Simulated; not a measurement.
# Cs vacancy in CsHgF₃: how the atoms around it move

A Cs vacancy in CsHgF₃, a crystal with space group Pm3̄m: charge state +1, in a supercell of 39 atoms whose total spin moment was set to 2 μB. The atoms were relaxed with PBEsol.

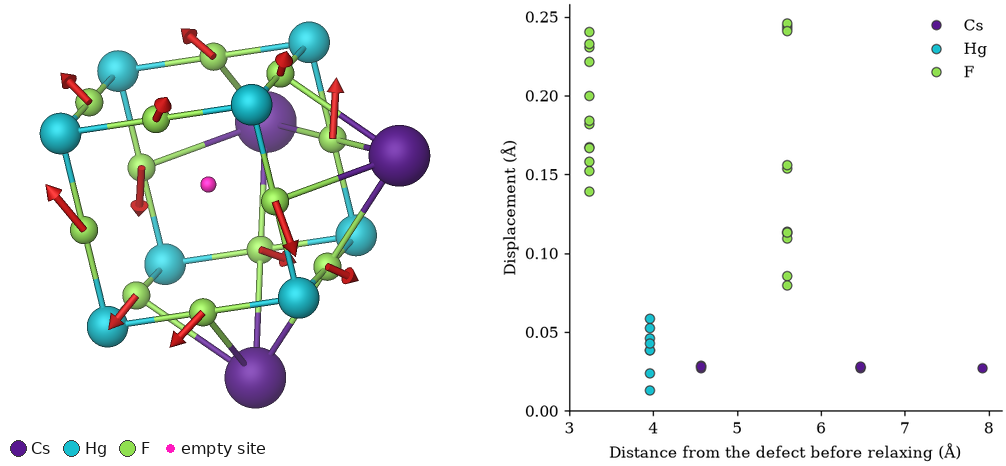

Left: the surroundings of the defect before relaxing, with arrows 6 times as long as the displacements. Right: how far each atom moves.

The nearest neighbours of the empty site are twelve F. Their distance from it grows from 3.23 to 3.36 Å on average. They don't all do so alike: afterwards they lie between 3.31 and 3.39 Å away. The largest displacement is 0.25 Å; beyond 4.6 Å, half the shortest distance between a defect and its periodic image, no atom moves by more than 0.25 Å.

Measured cost: 2.2 min on 4 threads of Arm Neoverse V2, shared host (relaxation of atoms, PBEsol, spin-polarised, Cs7Hg8F24, 39 atoms, charge +1, k-mesh 1×1×1, cutoff 420 eV).
